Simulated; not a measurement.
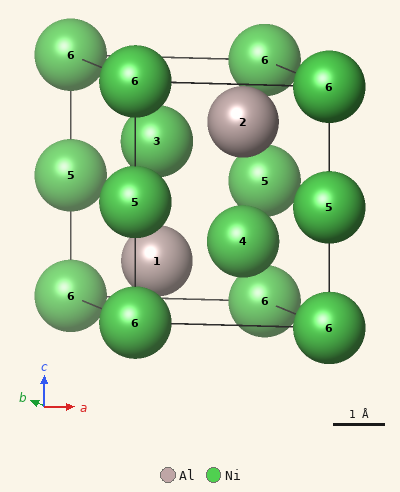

The structure as given in the input (spheres-only view of the cell of the calculation, seen slightly off an axis; atoms are numbered from 1 in the order of the input).

# Run report: AlNi2, geometry relaxation (part 1 of 2)

System: AlNi2 (P-3m1, 6 atoms in the cell).
Method: DFT r2SCAN, scalar-relativistic, plane waves, PAW, no spin polarisation.

The structure derives from a Materials Project entry. It belongs to a series of runs on one base structure; here: volume × 0.97, shape and atoms relaxed. Figures and captions count atoms from 1; the log counts them from 0 in places.

Output:
```
Engine: dft, x86_64-unknown-linux-gnu
Pseudopotentials: kind: paw
Pseudopotential: Al, paw, valence charge 3, recommended cutoff 500 eV (meta_gga), Al.paw
Pseudopotential: Ni, paw, valence charge 18, recommended cutoff 500 eV (meta_gga), Ni.paw
Functional definition: r2SCAN
  parameter k0 = 0.174
  parameter k1 = 0.065
  parameter a1 = 4.9479
  exchange = r2scan_x(k0 = k0, k1 = k1, a1 = a1)
  correlation = r2scan_c
Crystal: 6 atoms, lattice volume = 65.283 Å³
Basis set: ecut = 500 eV, 1631 PW (Γ), exchange–correlation on 120×120×144 points (64 copies of the dense FFT grid, shifted against one another)
Bands: 47, of which v1, the nominal top of the filled ones, is band 39 counted from 1 (38 counted from 0)
Symmetry: 12 space group operations
Space group: P-3m1 (ITA 164), of the structure as read, at distance tolerance 4.0e-5 Å
k-points: 131 of 1152
Non-local potential: Al, projectors of the file, l = 0: 2, l = 1: 2, l = 2: 1
Non-local potential: Ni, projectors of the file, l = 0: 3, l = 1: 2, l = 2: 3, l = 3: 1
PAW form: soft (Blöchl's): semilocal exchange-correlation on the pseudo side does not see the compensation charge
PAW frozen core: Al, regenerated for the run's functional (the file was generated under x = pbe(κ = 0.804, μ = 0.2195149727645171), c = pbe(β = 0.06672455060314922))
PAW frozen core: Ni, regenerated for the run's functional (the file was generated under x = pbe(κ = 0.804, μ = 0.2195149727645171), c = pbe(β = 0.06672455060314922))
PAW one-centre angular grid: Al, 302 points (default); XC on 160 Gauss nodes
PAW one-centre angular grid: Ni, 590 points (default); XC on 160 Gauss nodes
Initial density: superposition of atomic densities (neutral atoms: chi_scale 0, normalization atom), corrected by the library's trained network
Initial wavefunctions: pseudopotential atomic-orbital guess
Functional: x = r2scan, c = r2scan; τ floored in thin density (d = 2e-4 eV/Å³)
SCF iter   1: F=—  HF=-24464.638889 eV  |F-HF|=—  |Δ(HF+E_count)|=         —  Δρ=2.68e-2  dr2=3.67e-1  dr2_τ=2.05e-1  ethr=1.77e-3  ⟨swp⟩=6.1  Hψ=24093  notcnv=0  defer=35
preconditioner: auto → Kerker (q_TF=auto, 2.810 Å⁻¹)  [metal: Δε(μ)=0.008 eV  Ē_g=7.572 eV  σ=0.100 eV  W_gap=0.04  n_scr=22 (ndim 8)  ℏωp=31.2 eV  f_vac=0.000  D(μ)=2.55/eV (n_scr^D=22)]
SCF iter   2: F=—  HF=-24464.906322 eV  |F-HF|=—  |Δ(HF+E_count)|=   2.67e-1  Δρ=3.45e-2  dr2=5.69e-1  dr2_τ=4.34e-3  ethr=4.70e-4  ⟨swp⟩=3.0  Hψ=12925  notcnv=0  defer=310
SCF iter   3: F=—  HF=-24464.885004 eV  |F-HF|=—  |Δ(HF+E_count)|=   2.13e-2  Δρ=2.42e-2  dr2=3.08e-1  dr2_τ=1.40e-3  ethr=4.70e-4  ⟨swp⟩=3.0  Hψ=9114  notcnv=0  defer=310
SCF iter   4: F=—  HF=-24464.868109 eV  |F-HF|=—  |Δ(HF+E_count)|=   1.69e-2  Δρ=1.09e-2  dr2=6.65e-2  dr2_τ=3.34e-4  ethr=3.94e-4  ⟨swp⟩=2.0  Hψ=7874  notcnv=0  defer=309
SCF iter   5: F=—  HF=-24464.861547 eV  |F-HF|=—  |Δ(HF+E_count)|=   6.56e-3  Δρ=3.57e-3  dr2=6.54e-3  dr2_τ=4.65e-5  ethr=8.53e-5  ⟨swp⟩=2.0  Hψ=6491  notcnv=0  defer=309
SCF iter   6: F=—  HF=-24464.861108 eV  |F-HF|=—  |Δ(HF+E_count)|=   4.39e-4  Δρ=2.07e-3  dr2=1.48e-3  dr2_τ=1.59e-5  ethr=8.39e-6  ⟨swp⟩=1.9  Hψ=7535  notcnv=0  defer=309
SCF iter   7: F=—  HF=-24464.861900 eV  |F-HF|=—  |Δ(HF+E_count)|=   7.92e-4  Δρ=3.08e-3  dr2=4.72e-3  dr2_τ=1.83e-5  ethr=1.89e-6  ⟨swp⟩=2.0  Hψ=10825  notcnv=0  defer=309  recentre
SCF iter   8: F=—  HF=-24464.861466 eV  |F-HF|=—  |Δ(HF+E_count)|=   4.34e-4  Δρ=6.81e-4  dr2=1.87e-4  dr2_τ=2.42e-6  ethr=1.89e-6  ⟨swp⟩=2.0  Hψ=8532  notcnv=0  defer=309
SCF iter   9: F=—  HF=-24464.861516 eV  |F-HF|=—  |Δ(HF+E_count)|=   4.98e-5  Δρ=1.97e-4  dr2=1.83e-5  dr2_τ=3.17e-7  ethr=2.40e-7  ⟨swp⟩=2.0  Hψ=9039  notcnv=0  defer=309
SCF iter  10: F=—  HF=-24464.861516 eV  |F-HF|=—  |Δ(HF+E_count)|=   5.75e-7  Δρ=9.63e-5  dr2=4.95e-6  dr2_τ=1.54e-8  ethr=2.34e-8  ⟨swp⟩=2.0  Hψ=9880  notcnv=0  defer=309
SCF iter  11: F=—  HF=-24464.861516 eV  |F-HF|=—  |Δ(HF+E_count)|=   1.88e-8  Δρ=2.35e-5  dr2=2.60e-7  dr2_τ=1.35e-9  ethr=6.35e-9  ⟨swp⟩=1.8  Hψ=6687  notcnv=0  defer=309
SCF iter  12: F=-24464.861516 eV  HF=-24464.861516 eV  |F-HF|=3.01e-8  |Δ(HF+E_count)|=   6.79e-9  Δρ=7.75e-6  dr2=3.39e-8  dr2_τ=2.97e-10  ethr=1.28e-10  ⟨swp⟩=10.3  Hψ=33592  notcnv=0
SCF 1 converged in 12 iterations: F = -24464.861516 eV  dr2 = 3.39e-8
  greatest PAW one-centre occupation: 1.001 electrons in one spin orbital (limit 2), on the Ni atom at site 3 (counted from 0), in its partial waves of l = 1
relax step   1: F+E_penalty+E_count = -24464.86151555 eV  Δ(F+E_penalty+E_count) = +0.000e0 eV  max|allowed force component| = 2.194e-2 eV/Å  Δτ_max = 0.0000 Å  P = +6.257 GPa  Ω = 65.283 Å³  fix = [volume]  reactions: volume +6.257 GPa  (12 SCF iters, dr2 threshold 1.00e-7 eV, accepted)
Initial density: handed on by an earlier stage of this run
Initial wavefunctions: those handed on with the density
iter 1 solved again at ethr=1.11e-8 eV; its pass at ethr=3.10e-3 eV (dr2=8.65e-6 eV) is discarded
SCF iter   1: F=—  HF=-24464.861549 eV  |F-HF|=—  |Δ(HF+E_count)|=         —  Δρ=9.25e-5  dr2=8.79e-6  dr2_τ=2.45e-6  ethr=1.11e-8  ⟨swp⟩=2.0  Hψ=25080  notcnv=0
preconditioner: auto → Kerker (q_TF=auto, 2.810 Å⁻¹)  [metal: Δε(μ)=0.009 eV  Ē_g=7.488 eV  σ=0.100 eV  W_gap=0.05  n_scr=22 (ndim 8)  ℏωp=31.2 eV  f_vac=0.000  D(μ)=2.66/eV (n_scr^D=22)]
SCF iter   2: F=—  HF=-24464.861552 eV  |F-HF|=—  |Δ(HF+E_count)|=   3.09e-6  Δρ=1.86e-4  dr2=1.54e-5  dr2_τ=7.67e-8  ethr=1.11e-8  ⟨swp⟩=2.0  Hψ=8900  notcnv=0
SCF iter   3: F=—  HF=-24464.861551 eV  |F-HF|=—  |Δ(HF+E_count)|=   1.04e-6  Δρ=5.18e-5  dr2=3.39e-6  dr2_τ=9.78e-9  ethr=1.11e-8  ⟨swp⟩=2.1  Hψ=7828  notcnv=0
SCF iter   4: F=—  HF=-24464.861551 eV  |F-HF|=—  |Δ(HF+E_count)|=   1.84e-7  Δρ=6.83e-5  dr2=2.31e-6  dr2_τ=1.25e-8  ethr=4.34e-9  ⟨swp⟩=1.0  Hψ=6159  notcnv=0
SCF iter   5: F=—  HF=-24464.861551 eV  |F-HF|=—  |Δ(HF+E_count)|=   1.80e-7  Δρ=1.66e-5  dr2=1.55e-7  dr2_τ=2.64e-9  ethr=2.96e-9  ⟨swp⟩=1.1  Hψ=6167  notcnv=0
SCF iter   6: F=—  HF=-24464.861551 eV  |F-HF|=—  |Δ(HF+E_count)|=   1.45e-8  Δρ=9.83e-6  dr2=4.40e-8  dr2_τ=9.21e-10  ethr=1.99e-10  ⟨swp⟩=1.3  Hψ=6718  notcnv=0
SCF iter   7: F=-24464.861551 eV  HF=-24464.861551 eV  |F-HF|=1.58e-8  |Δ(HF+E_count)|=   4.61e-9  Δρ=5.83e-6  dr2=1.54e-8  dr2_τ=2.25e-10  ethr=3.86e-11  ⟨swp⟩=5.0  Hψ=26872  notcnv=0
SCF 2 converged in 7 iterations: F = -24464.861551 eV  dr2 = 1.54e-8
relax step   2: F+E_penalty+E_count = -24464.86155104 eV  Δ(F+E_penalty+E_count) = -3.549e-5 eV  max|allowed force component| = 1.452e-2 eV/Å  Δτ_max = 0.0008 Å  P = +6.253 GPa  Ω = 65.283 Å³  energy of the carried Pulay correction = +1.638e-17 eV  fix = [volume]  reactions: volume +6.253 GPa  (7 SCF iters, dr2 threshold 3.01e-8 eV, accepted)
iter 1 solved again at ethr=4.15e-8 eV; its pass at ethr=3.10e-3 eV (dr2=3.24e-5 eV) is discarded
SCF iter   1: F=—  HF=-24464.861543 eV  |F-HF|=—  |Δ(HF+E_count)|=         —  Δρ=2.16e-4  dr2=3.32e-5  dr2_τ=4.62e-5  ethr=4.15e-8  ⟨swp⟩=2.0  Hψ=25112  notcnv=0
SCF iter   2: F=—  HF=-24464.861594 eV  |F-HF|=—  |Δ(HF+E_count)|=   5.06e-5  Δρ=4.41e-4  dr2=8.69e-5  dr2_τ=4.10e-7  ethr=4.15e-8  ⟨swp⟩=2.0  Hψ=9191  notcnv=0  recentre
SCF iter   3: F=—  HF=-24464.861587 eV  |F-HF|=—  |Δ(HF+E_count)|=   6.40e-6  Δρ=9.52e-5  dr2=8.24e-6  dr2_τ=3.18e-8  ethr=4.15e-8  ⟨swp⟩=2.0  Hψ=8007  notcnv=0
SCF iter   4: F=—  HF=-24464.861583 eV  |F-HF|=—  |Δ(HF+E_count)|=   4.41e-6  Δρ=1.30e-4  dr2=8.09e-6  dr2_τ=1.00e-7  ethr=1.06e-8  ⟨swp⟩=1.4  Hψ=7756  notcnv=0
SCF iter   5: F=—  HF=-24464.861583 eV  |F-HF|=—  |Δ(HF+E_count)|=   2.71e-7  Δρ=9.31e-5  dr2=4.18e-6  dr2_τ=5.77e-8  ethr=1.04e-8  ⟨swp⟩=2.1  Hψ=7202  notcnv=0
SCF iter   6: F=—  HF=-24464.861583 eV  |F-HF|=—  |Δ(HF+E_count)|=   2.03e-7  Δρ=3.95e-5  dr2=7.55e-7  dr2_τ=5.65e-9  ethr=5.36e-9  ⟨swp⟩=1.0  Hψ=6157  notcnv=0
SCF iter   7: F=—  HF=-24464.861583 eV  |F-HF|=—  |Δ(HF+E_count)|=   4.01e-8  Δρ=2.21e-5  dr2=2.40e-7  dr2_τ=2.01e-9  ethr=9.68e-10  ⟨swp⟩=2.3  Hψ=9184  notcnv=0
SCF iter   8: F=-24464.861583 eV  HF=-24464.861583 eV  |F-HF|=1.81e-9  |Δ(HF+E_count)|=   3.77e-8  Δρ=3.18e-6  dr2=5.38e-9  dr2_τ=1.01e-10  ethr=1.69e-11  ⟨swp⟩=4.2  Hψ=30775  notcnv=0
SCF 3 converged in 8 iterations: F = -24464.861583 eV  dr2 = 5.38e-9
relax step   3: F+E_penalty+E_count = -24464.86158251 eV  Δ(F+E_penalty+E_count) = -3.147e-5 eV  max|allowed force component| = 4.000e-3 eV/Å  Δτ_max = 0.0018 Å  P = +6.246 GPa  Ω = 65.283 Å³  energy of the carried Pulay correction = +1.147e-16 eV  fix = [volume]  reactions: volume +6.246 GPa  (8 SCF iters, dr2 threshold 1.32e-8 eV, accepted)
Initial wavefunctions: pseudopotential atomic-orbital guess (no wavefunctions were taken with the density)
iter 1 solved again at ethr=8.78e-8 eV; its pass at ethr=3.10e-3 eV (dr2=6.85e-5 eV) is discarded
SCF iter   1: F=—  HF=-24464.861578 eV  |F-HF|=—  |Δ(HF+E_count)|=         —  Δρ=3.36e-6  dr2=5.44e-9  dr2_τ=6.20e-10  ethr=8.78e-8  ⟨swp⟩=4.0  Hψ=42388  notcnv=0
eigensolver tolerance schedule: the retry pair's looser diagonalisation over-reported the residual by 12591.85 of it (diagonalisation noise at 0.55 of the residual, at the tolerance the schedule requests for it); recorded, not acted on — ethr = c·dr2/N_el stays at c = 1.0e-1
SCF iter   2: F=—  HF=-24464.861577 eV  |F-HF|=—  |Δ(HF+E_count)|=   1.16e-6  Δρ=2.00e-6  dr2=2.09e-9  dr2_τ=7.95e-11  ethr=6.97e-12  ⟨swp⟩=3.6  Hψ=16067  notcnv=0
SCF iter   3: F=—  HF=-24464.861577 eV  |F-HF|=—  |Δ(HF+E_count)|=  8.62e-10  Δρ=3.84e-6  dr2=8.76e-9  dr2_τ=3.31e-11  ethr=2.69e-12  ⟨swp⟩=2.0  Hψ=9709  notcnv=0  recentre
SCF iter   4: F=—  HF=-24464.861577 eV  |F-HF|=—  |Δ(HF+E_count)|=  5.82e-11  Δρ=3.37e-6  dr2=5.19e-9  dr2_τ=3.51e-11  ethr=2.69e-12  ⟨swp⟩=2.0  Hψ=10737  notcnv=0
SCF iter   5: F=—  HF=-24464.861577 eV  |F-HF|=—  |Δ(HF+E_count)|=  4.66e-10  Δρ=9.35e-7  dr2=5.36e-10  dr2_τ=9.21e-12  ethr=2.69e-12  ⟨swp⟩=2.0  Hψ=8231  notcnv=0
SCF iter   6: F=—  HF=-24464.861577 eV  |F-HF|=—  |Δ(HF+E_count)|=  3.27e-11  Δρ=7.27e-7  dr2=4.12e-10  dr2_τ=1.27e-12  ethr=1.00e-12  ⟨swp⟩=1.1  Hψ=6368  notcnv=0
SCF iter   7: F=-24464.861577 eV  HF=-24464.861577 eV  |F-HF|=1.02e-10  |Δ(HF+E_count)|=  1.09e-11  Δρ=4.41e-7  dr2=1.24e-10  dr2_τ=2.10e-12  ethr=1.00e-12  ⟨swp⟩=3.8  Hψ=24341  notcnv=0
SCF 4 converged in 7 iterations: F = -24464.861577 eV  dr2 = 1.24e-10
relax step   4: F+E_penalty+E_count = -24464.86157716 eV  Δ(F+E_penalty+E_count) = +5.347e-6 eV  max|allowed force component| = 3.992e-3 eV/Å  Δτ_max = 0.0000 Å  P = +6.246 GPa  Ω = 65.283 Å³  fix = [volume]  reactions: volume +6.246 GPa  stress off target by 1.11e-2 GPa on what of the cell is left free  SCF on the basis re-selected at this cell (its energy is not comparable with the rows above)  (7 SCF iters)
```

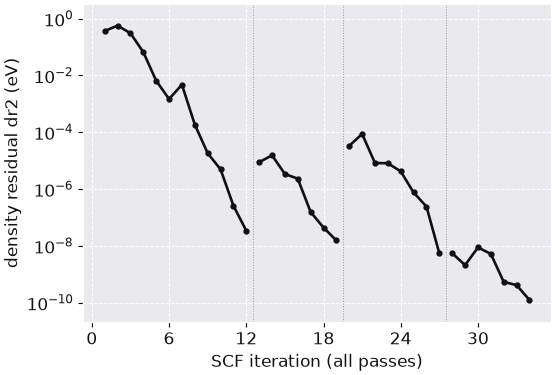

Convergence of the self-consistent field: density residual dr2 against the SCF iteration. The dotted lines part the SCF passes of the relaxation: geometry steps, rejected trials and re-solves on a re-selected basis. The passes take 12, 7, 8 and 7 iterations.

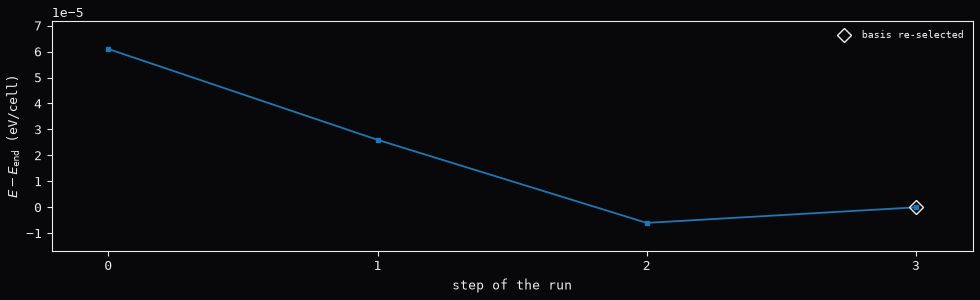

Progress of the relaxation, step by step (the first geometry is step 0 here and step 1 in the log). Over 2 geometry steps the energy falls by 0.1 meV per cell of the calculation. Largest force component: 0.022 eV/Å at the start, 0.004 eV/Å at the end. The pressure goes from 6.26 to 6.25 GPa. No atom moves by more than 0.005 Å relative to the cell. The space group stays P-3m1 (No. 164). A last SCF at the same geometry on a re-selected plane-wave basis shifts the energy by +0.0 meV per cell of the calculation.

Timing: the r2SCAN fixed-volume relaxation behind this (6 atoms in its input) took 6.7 min of wall time on one thread of Intel Xeon at 2.5 GHz (Skylake/Cascade Lake), with a peak memory of 0.78 GiB. The command was `dft run input.yaml --threads 1 --pin off --max-ram 2560MiB --backend cpu --events-out ev --progress --plain --runs-dir out`. The host was shared, and the program was a development build.
